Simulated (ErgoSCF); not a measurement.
# HF/def2-SVPD run of C3HN (cyanoacetylene)

Aim: the vertical singlet–triplet gap of C3HN (cyanoacetylene) at HF/def2-SVPD, from 2 runs. 

The results are computed with ErgoSCF 3.8.

11 further runs of the same task are left out: 3 that didn't finish, 8 set aside as unsound or not needed.

**The experiment to reproduce.**

From NIST CCCBDB, for the gas: dipole moment 3.72 D.

The results are compared with them further down.

## (1) The molecule

The species is C3HN (5 atoms), meant as a singlet with charge 0. As SMILES, `C#CC#N`. The shape is that of a PBE0-D4/def2-TZVP optimisation.

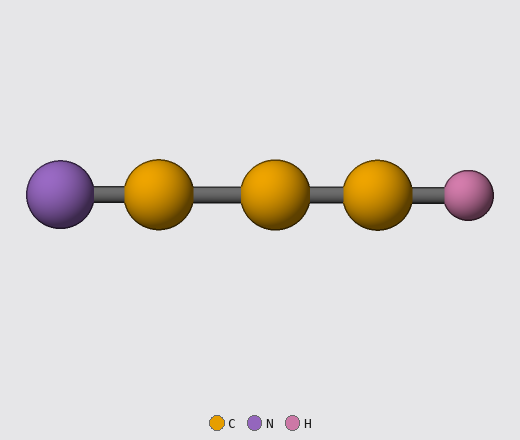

Viewed from a chosen angle; carbon amber, nitrogen purple, hydrogen pink.

## (2) The energy at HF/def2-SVPD

run.inp reads:

```
set_nthreads(1)
molecule_inline
C     -0.26040426     2.36782683     0.28119125
C     -0.00056692     0.13020213     0.00396842
C      0.29763186    -2.41998328    -0.31180481
N      0.55009927    -4.57011366    -0.57750030
H     -0.49246263     4.35298413     0.52591078
EOF
basis = "def2-SVPD"
scf.output_mulliken_pop = 1
scf.max_number_of_iterations = 120
spin_polarization = 0
tmpdir = "."
scf.use_diagonalization = 1
run "HF"
```

The basis set def2-SVPD is read from a file made from the Basis Set Exchange's data (not shown).

Started as:

```console
$ ergo run.inp
```

Output, cut to the lines that bear on the results:

```text
[...]
INSC SCF_general constructor, number of basis functions: 88
[...]
INSC Energy   1 =        -53.63486248189
[...]
INDE E_LUMO =          0.08096267659
[...]
INSC Energy  19 =       -168.41942066088  ( diff     -0.000000000007049 )
[...]
RESC CONVERGED after  19 iterations.
RESC FINAL ENERGY:       -168.41942066088
[...]
INSC SCF: dipole_moment_x [atomic units] =      -0.18894348
INSC SCF: dipole_moment_y [atomic units] =       1.61456165
INSC SCF: dipole_moment_z [atomic units] =       0.19952536
[...]
```

Run time: 41 s. Hardware: 1 thread of Arm Neoverse V2, shared host; peak memory 0.26 GiB.

## (3) The triplet, same level

job.ego reads:

```
# single point, C3HN
set_nthreads(1)
scf.use_diagonalization = 1
tmpdir = "."
basis = "def2-SVPD"
spin_polarization = 2
scf.max_number_of_iterations = 120
scf.output_mulliken_pop = 1
molecule_inline Angstrom
C     -0.137800     1.253000     0.148800
C     -0.000300     0.068900     0.002100
C      0.157500    -1.280600    -0.165000
N      0.291100    -2.418400    -0.305600
H     -0.260600     2.303500     0.278300
EOF
run "HF"
```

The basis set def2-SVPD is read from a file made from the Basis Set Exchange's data (not shown).

Started as:

```console
$ ergo < job.ego
```

Output, cut to the lines that bear on the results:

```text
[...]
INSC SCF_general constructor, number of basis functions: 88
[...]
INSC Energy   1 =        -53.66169871602
[...]
INDE E_LUMO =         -0.03696643334
[...]
INSC Energy  34 =       -168.27535865145  ( diff     -0.000000000001165 )
[...]
RESC CONVERGED after  34 iterations.
RESC FINAL ENERGY:       -168.27535865145
RESC FINAL <S2> =          2.16582383845
[...]
INSC SCF: dipole_moment_x [atomic units] =      -0.19842737
INSC SCF: dipole_moment_y [atomic units] =       1.69576536
INSC SCF: dipole_moment_z [atomic units] =       0.20952369
[...]
```

Run time: 2 min. Hardware: 1 thread of Arm Neoverse V2, shared host; peak memory 0.26 GiB.

## (4) Summary of results

Level: HF/def2-SVPD.

| quantity | value |
| --- | --- |
| singlet: total energy | -168.41942 Eh |
| singlet: dipole moment | 4.16 D |
| triplet: total energy | -168.27536 Eh |
| triplet: dipole moment | 4.37 D |
| triplet: ⟨S²⟩ | 2.166 |
| vertical energy of the triplet above the singlet | 3.920 eV |

What this shows: At this shape the triplet lies 3.92 eV (90 kcal/mol) above the singlet. Mulliken charges (singlet) run from -1.40 on C1 to +1.19 on C2; in a basis this large or diffuse they mean little. At HF/def2-SVPD: Experiment gives 3.72 D for the dipole moment (NIST CCCBDB), so the computed value is 0.44 D (12 %) too high. ⟨S²⟩ (triplet) is 2.17 where a pure triplet has 2.00: the reference is spin-contaminated. Mulliken charges (triplet) run from -1.47 on C1 to +1.33 on C2; in a basis this large or diffuse they mean little.
